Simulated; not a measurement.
## Single-point calculation of Cr$_{2}$O$_{3}$ (part 1 of 2)

System: Cr$_{2}$O$_{3}$ (R-3c, 10 atoms in the cell).
Method: DFT PBE+U, scalar-relativistic, plane waves, PAW, Ueff = 3.7 eV on Cr d, spin-polarised.

The structure derives from an entry of the Crystallography Open Database. Figures and captions count atoms from 1; the log counts them from 0 in places.

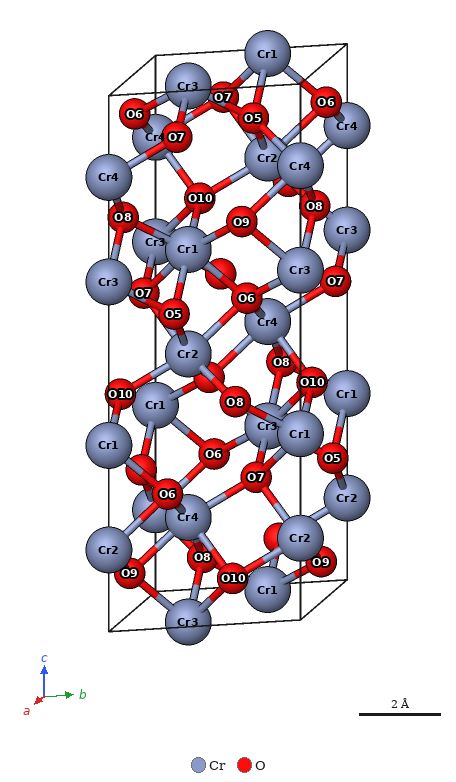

Fig. 1: The input geometry (ball-and-stick view of the cell 3 times as large as that of the calculation, set on its symmetry axes, seen slightly off an axis; atoms are numbered from 1 in the order of the input). Near neighbours in the crystal (not all of them lie inside the picture): Cr has 6 O at 1.96 to 2.01 Å; O has 4 Cr at 1.96 to 2.01 Å.

## Summary

- outcome: converged
- space group (tolerance 0.01 Å): R-3c (167)
- electrons treated: 92
- free energy: −16911.6823 eV
- Fermi energy: 12.929 eV
- gap on the k-point mesh: 2.50 eV
- net moment of the cell: 12.00 μB
- integrated absolute moment: 12.68 μB
- pressure: 12.22 GPa
- largest force (length of the vector): 0.581 eV/Å
- hardware: 8 threads of Arm Neoverse V1, 24 GiB of memory available, shared host
- wall time: 4.9 s (CPU time 35 s)
- peak memory: 0.7 GiB

## Notes

The electronic state found may not be the lowest one. Warnings of the run: another magnetic order may lie lower. The cell is under a pressure of 12.2 GPa at this level, so it is not at its equilibrium volume.

## Input
```yaml
crystal:
  lattice:
    - [2.4785, 1.4309626422, 4.5307666667]
    - [-2.4785, 1.4309626422, 4.5307666667]
    - [0.0, -2.8619252844, 4.5307666667]
  atoms:
    - { symbol: Cr, position: [0.34748, 0.34748, 0.34748], spin: 3.0 }
    - { symbol: Cr, position: [0.15252, 0.15252, 0.15252], spin: 3.0 }
    - { symbol: Cr, position: [0.65252, 0.65252, 0.65252], spin: 3.0 }
    - { symbol: Cr, position: [0.84748, 0.84748, 0.84748], spin: 3.0 }
    - { symbol: O, position: [0.5558, 0.9442, 0.25] }
    - { symbol: O, position: [0.25, 0.5558, 0.9442] }
    - { symbol: O, position: [0.9442, 0.25, 0.5558] }
    - { symbol: O, position: [0.4442, 0.0558, 0.75] }
    - { symbol: O, position: [0.75, 0.4442, 0.0558] }
    - { symbol: O, position: [0.0558, 0.75, 0.4442] }
basis:
  ecutwfc: 420
  ecutrho_ratio: 4
kpoints:
  mp_grid: { grid: [4, 4, 4] }
hamiltonian:
  xc: pbe
  hubbard: { sites: [{ species: Cr, l: d, u_eff: 3.7 }] }
scf:
  occupations: { method: gaussian, width: 0.05 }
output:
  forces: true
  stress: true
  eigenvalues: true
  populations: true
  hubbard: { sites: [{ species: Cr, l: d }] }
magnetization:
  spin_polarized: true
```

Command:
```bash
dft run input.yaml --threads 8 --pin off --max-ram 22528MiB --backend cpu --events-out ev --progress --plain --runs-dir out
```

## Output
```
Cr: projections on atomic orbitals take those of the free atom [Ne] 3s2 3p6 3d5 4s1, of charge +0.00 (hamiltonian.pseudopotentials.projection_atoms); the dataset's partial waves leave at most 7.0e-7 of an orbital's norm unspanned inside its sphere
O: projections on atomic orbitals take those of the free atom [He] 2s2 2p4, of charge +0.00 (hamiltonian.pseudopotentials.projection_atoms); the dataset's partial waves leave at most 1.9e-8 of an orbital's norm unspanned inside its sphere
Engine: dft, aarch64-unknown-linux-gnu
Pseudopotentials: kind: paw
Pseudopotential: Cr, paw, valence charge 14, recommended cutoff 420 eV (normal), Cr.paw
Pseudopotential: O, paw, valence charge 6, recommended cutoff 420 eV (normal), O.paw
Functional definition: PBE
  parameter kappa = 0.804
  parameter beta = 0.06672455060314922
  exchange = pbe_x(kappa = kappa, mu = beta*pi^2/3)
  correlation = pbe_c(beta = beta)
Crystal: 10 atoms, lattice volume = 96.414 Å³
Basis set: ecut = 420 eV, 1857 PW (Γ), exchange–correlation on 72×72×72 points (8 copies of the dense FFT grid, shifted against one another)
Bands: 63, of which v1, the nominal top of the filled ones, is band 46 counted from 1 (45 counted from 0)
Symmetry: 12 space group operations
Space group: R-3c (ITA 167), of the structure as read, at distance tolerance 4.6e-5 Å
Magnetic group: BNS 167.103 (UNI 1333), of the structure as read, at distance tolerance 4.6e-5 Å
k-points: 13 of 64
Non-local potential: Cr, projectors of the file, l = 0: 3, l = 1: 2, l = 2: 3, l = 3: 1
Non-local potential: O, projectors of the file, l = 0: 2, l = 1: 2, l = 2: 1
PAW form: soft (Blöchl's): semilocal exchange-correlation on the pseudo side does not see the compensation charge
PAW one-centre angular grid: Cr, 590 points (default); XC on 64 Gauss nodes
PAW one-centre angular grid: O, 110 points (default); XC on 64 Gauss nodes
Initial density: superposition of atomic densities (chi_scale 0.1, normalization cell, long waves kept (reshape's long-wave potential 0.01 eV rms))
Starting moments: Σ|m| = 12 μB on 4 of 10 sites
Initial wavefunctions: pseudopotential atomic-orbital guess
Functional: x = pbe(κ = 0.804, μ = 0.2195149727645171), c = pbe(β = 0.06672455060314922)
iter 1 solved again at ethr=2.00e-3 eV; its pass at ethr=3.10e-3 eV (dr2=1.84e0 eV) is discarded
SCF iter   1: F=—  HF=-16905.748497 eV  |F-HF|=—  |Δ(HF+E_count)|=         —  Δρ=4.37e-2 (↑4.37e-2 ↓4.32e-2)  dr2=1.84e0  dr2_m=9.88e-1  M=12.000 μB ∫|m|=13.591 μB  β_m=1.00  ethr=2.00e-3  ⟨swp⟩=1.0  Hψ=7256  notcnv=0
preconditioner: auto → Resta (q_TF=auto, 2.707 Å⁻¹)  ε∞=7.5  [insulator: Δε(μ)=0.461 eV  Ē_g=11.479 eV  σ=0.050 eV  W_gap=1.00  n_scr=26 (ndim 8)  ℏωp=29.3 eV  f_vac=0.000  D(μ)=0.00/eV (n_scr^D=0)  ε∞_Penn≈7.5]
spin=Collinear: Resta preconditioning applied to the charge; magnetization (m = ρ↑ − ρ↓) channel mixes plain (no charge-response kernel on spin).
SCF iter   2: F=—  HF=-16908.813335 eV  |F-HF|=—  |Δ(HF+E_count)|=    3.06e0  Δρ=2.42e-2 (↑2.42e-2 ↓2.03e-2)  dr2=1.02e0  dr2_m=2.44e-2  M=12.000 μB ∫|m|=13.750 μB  β_m=1.00  ethr=2.00e-3  ⟨swp⟩=2.7  Hψ=3062  notcnv=0
SCF iter   3: F=—  HF=-16910.199198 eV  |F-HF|=—  |Δ(HF+E_count)|=    1.39e0  Δρ=1.28e-2 (↑1.28e-2 ↓1.21e-2)  dr2=3.63e-1  dr2_m=1.36e-3  M=12.000 μB ∫|m|=13.778 μB  β_m=1.00  ethr=1.11e-3  ⟨swp⟩=2.7  Hψ=3070  notcnv=0  defer=37
SCF iter   4: F=—  HF=-16910.769393 eV  |F-HF|=—  |Δ(HF+E_count)|=   5.70e-1  Δρ=8.97e-3 (↑8.97e-3 ↓6.09e-3)  dr2=9.73e-2  dr2_m=1.20e-2  M=12.000 μB ∫|m|=13.517 μB  β_m=0.30  ethr=3.94e-4  ⟨swp⟩=2.3  Hψ=2698  notcnv=0  defer=44
SCF iter   5: F=—  HF=-16911.170300 eV  |F-HF|=—  |Δ(HF+E_count)|=   4.01e-1  Δρ=9.08e-3 (↑9.08e-3 ↓1.83e-3)  dr2=8.50e-2  dr2_m=1.75e-2  M=12.000 μB ∫|m|=13.364 μB  β_m=0.30  ethr=1.06e-4  ⟨swp⟩=3.0  Hψ=2682  notcnv=0  defer=58
SCF iter   6: F=—  HF=-16911.387933 eV  |F-HF|=—  |Δ(HF+E_count)|=   2.18e-1  Δρ=7.48e-3 (↑7.48e-3 ↓1.75e-3)  dr2=4.11e-2  dr2_m=1.62e-2  M=12.000 μB ∫|m|=13.260 μB  β_m=0.30  ethr=9.24e-5  ⟨swp⟩=2.1  Hψ=2193  notcnv=0  defer=63
SCF iter   7: F=—  HF=-16911.508085 eV  |F-HF|=—  |Δ(HF+E_count)|=   1.20e-1  Δρ=3.72e-3 (↑3.54e-3 ↓3.72e-3)  dr2=4.60e-4  dr2_m=1.14e-2  M=12.000 μB ∫|m|=13.191 μB  β_m=0.30  ethr=4.47e-5  ⟨swp⟩=2.1  Hψ=2659  notcnv=0  defer=96
SCF iter   8: F=—  HF=-16911.577421 eV  |F-HF|=—  |Δ(HF+E_count)|=   6.93e-2  Δρ=4.29e-3 (↑4.29e-3 ↓3.05e-3)  dr2=1.93e-3  dr2_m=1.18e-2  M=12.000 μB ∫|m|=13.104 μB  β_m=0.30  ethr=5.01e-7  ⟨swp⟩=2.0  Hψ=2726  notcnv=0  defer=96
SCF iter   9: F=—  HF=-16911.618173 eV  |F-HF|=—  |Δ(HF+E_count)|=   4.08e-2  Δρ=3.90e-3 (↑3.90e-3 ↓2.88e-3)  dr2=9.44e-4  dr2_m=1.01e-2  M=12.000 μB ∫|m|=13.036 μB  β_m=0.30  ethr=5.01e-7  ⟨swp⟩=2.3  Hψ=2821  notcnv=0  defer=96
SCF iter  10: F=—  HF=-16911.642965 eV  |F-HF|=—  |Δ(HF+E_count)|=   2.48e-2  Δρ=4.12e-3 (↑4.12e-3 ↓2.25e-3)  dr2=3.40e-3  dr2_m=8.95e-3  M=12.000 μB ∫|m|=12.975 μB  β_m=0.30  ethr=5.01e-7  ⟨swp⟩=2.2  Hψ=2493  notcnv=0  defer=96
SCF iter  11: F=—  HF=-16911.657822 eV  |F-HF|=—  |Δ(HF+E_count)|=   1.49e-2  Δρ=3.68e-3 (↑3.68e-3 ↓1.99e-3)  dr2=2.87e-3  dr2_m=7.08e-3  M=12.000 μB ∫|m|=12.926 μB  β_m=0.30  ethr=5.01e-7  ⟨swp⟩=2.2  Hψ=2366  notcnv=0  defer=96
SCF iter  12: F=—  HF=-16911.667086 eV  |F-HF|=—  |Δ(HF+E_count)|=   9.26e-3  Δρ=3.42e-3 (↑3.42e-3 ↓1.62e-3)  dr2=3.23e-3  dr2_m=5.57e-3  M=12.000 μB ∫|m|=12.883 μB  β_m=0.30  ethr=5.01e-7  ⟨swp⟩=2.4  Hψ=2400  notcnv=0  defer=96
SCF iter  13: F=—  HF=-16911.674016 eV  |F-HF|=—  |Δ(HF+E_count)|=   6.93e-3  Δρ=3.81e-3 (↑3.81e-3 ↓8.35e-4)  dr2=8.88e-3  dr2_m=4.68e-3  M=12.000 μB ∫|m|=12.844 μB  β_m=0.30  ethr=5.01e-7  ⟨swp⟩=2.1  Hψ=2153  notcnv=0  defer=96
SCF iter  14: F=—  HF=-16911.676731 eV  |F-HF|=—  |Δ(HF+E_count)|=   2.71e-3  Δρ=2.92e-3 (↑2.92e-3 ↓9.21e-4)  dr2=4.06e-3  dr2_m=3.21e-3  M=12.000 μB ∫|m|=12.817 μB  β_m=0.30  ethr=5.01e-7  ⟨swp⟩=2.5  Hψ=2639  notcnv=0  defer=96
SCF iter  15: F=—  HF=-16911.678231 eV  |F-HF|=—  |Δ(HF+E_count)|=   1.50e-3  Δρ=1.85e-3 (↑1.85e-3 ↓1.21e-3)  dr2=4.18e-4  dr2_m=2.06e-3  M=12.000 μB ∫|m|=12.797 μB  β_m=0.30  ethr=5.01e-7  ⟨swp⟩=2.3  Hψ=2555  notcnv=0  defer=96
Mixer restart at iter 15: flushing history
spin-set hold released at iteration 15 (site moments contracting): the magnetisation degrees of freedom join the quasi-Newton model from the next iteration; the mixer history was flushed
SCF iter  16: F=—  HF=-16911.679551 eV  |F-HF|=—  |Δ(HF+E_count)|=   1.32e-3  Δρ=1.43e-3 (↑1.43e-3 ↓1.16e-3)  dr2=1.08e-4  dr2_m=1.47e-3  M=12.000 μB ∫|m|=12.779 μB  β_m=0.59  ethr=4.54e-7  ⟨swp⟩=2.2  Hψ=2149  notcnv=0  defer=96
SCF iter  17: F=—  HF=-16911.682139 eV  |F-HF|=—  |Δ(HF+E_count)|=   2.59e-3  Δρ=8.79e-4 (↑8.79e-4 ↓1.71e-4)  dr2=4.51e-4  dr2_m=2.40e-4  M=12.000 μB ∫|m|=12.709 μB  β_m=0.59  ethr=1.18e-7  ⟨swp⟩=2.7  Hψ=2833  notcnv=0  defer=96
SCF iter  18: F=—  HF=-16911.682230 eV  |F-HF|=—  |Δ(HF+E_count)|=   9.17e-5  Δρ=1.10e-4 (↑4.35e-5 ↓1.10e-4)  dr2=7.26e-6  dr2_m=3.37e-6  M=12.000 μB ∫|m|=12.681 μB  β_m=0.80  ethr=1.18e-7  ⟨swp⟩=2.5  Hψ=2815  notcnv=0  defer=96
SCF iter  19: F=—  HF=-16911.682250 eV  |F-HF|=—  |Δ(HF+E_count)|=   2.00e-5  Δρ=1.76e-5 (↑1.76e-5 ↓1.52e-5)  dr2=3.66e-7  dr2_m=1.25e-7  M=12.000 μB ∫|m|=12.682 μB  β_m=0.90  ethr=7.89e-9  ⟨swp⟩=2.3  Hψ=2525  notcnv=0  defer=123
iter 20 met the thresholds in force, and the SCF goes on: an eigenvalue changes by 0.18 meV, over its tolerance of 0.07 meV (output.eigenvalues, Limitations)
SCF iter  20: F=-16911.682251 eV  HF=-16911.682251 eV  |F-HF|=1.90e-8  |Δ(HF+E_count)|=   6.22e-7  Δρ=6.87e-6 (↑6.87e-6 ↓3.23e-6)  dr2=4.60e-8  dr2_m=1.03e-8  M=12.000 μB ∫|m|=12.683 μB  β_m=0.95  ethr=1.09e-10  ⟨swp⟩=8.6  Hψ=6397  notcnv=0
iter 21 met the thresholds in force, and the SCF goes on: an eigenvalue changes by 0.22 meV, over its tolerance of 0.07 meV (output.eigenvalues, Limitations)
SCF iter  21: F=-16911.682251 eV  HF=-16911.682251 eV  |F-HF|=7.09e-9  |Δ(HF+E_count)|=   7.40e-8  Δρ=3.13e-6 (↑3.13e-6 ↓1.37e-6)  dr2=1.41e-8  dr2_m=1.13e-9  M=12.000 μB ∫|m|=12.682 μB  β_m=1.00  ethr=5.00e-11  ⟨swp⟩=1.8  Hψ=4593  notcnv=0
Mixer restart at iter 21: flushing history
SCF iter  22: F=-16911.682251 eV  HF=-16911.682251 eV  |F-HF|=1.18e-7  |Δ(HF+E_count)|=   3.17e-8  Δρ=7.53e-6 (↑7.53e-6 ↓4.31e-6)  dr2=1.21e-7  dr2_m=2.77e-9  M=12.000 μB ∫|m|=12.683 μB  β_m=1.00  ethr=1.54e-11  ⟨swp⟩=2.5  Hψ=2734  notcnv=0  κ⁻¹=1.0e0(r=1)
SCF iter  23: F=-16911.682251 eV  HF=-16911.682251 eV  |F-HF|=1.99e-9  |Δ(HF+E_count)|=   2.58e-8  Δρ=1.29e-6 (↑1.29e-6 ↓1.15e-6)  dr2=3.49e-9  dr2_m=1.54e-10  M=12.000 μB ∫|m|=12.682 μB  ethr=1.54e-11  ⟨swp⟩=1.9  Hψ=4606  notcnv=0
SCF 1 converged in 23 iterations: F = -16911.682251 eV  dr2 = 3.49e-9
  greatest PAW one-centre occupation: 1.000 electrons in one spin orbital (limit 2), on the Cr atom at site 3 (counted from 0), in its partial waves of l = 0
```

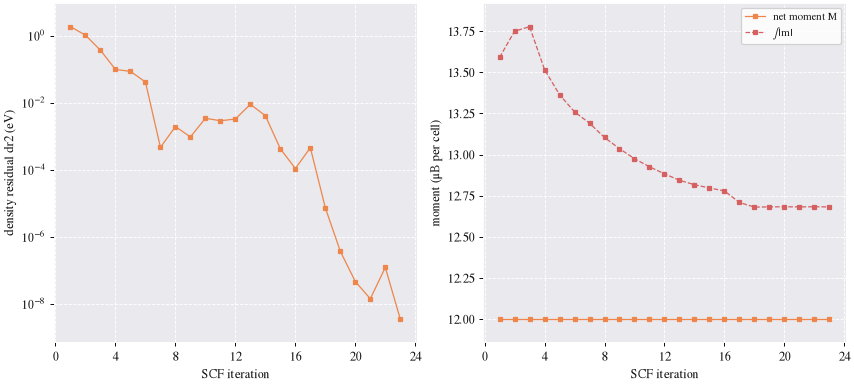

Fig. 2: Convergence of the self-consistent field: density residual dr2 and magnetic moment against the SCF iteration. The residual falls unevenly and jumps up by a factor of two or more 5 times on the way down. The net moment stays at 12.0 μB per cell.
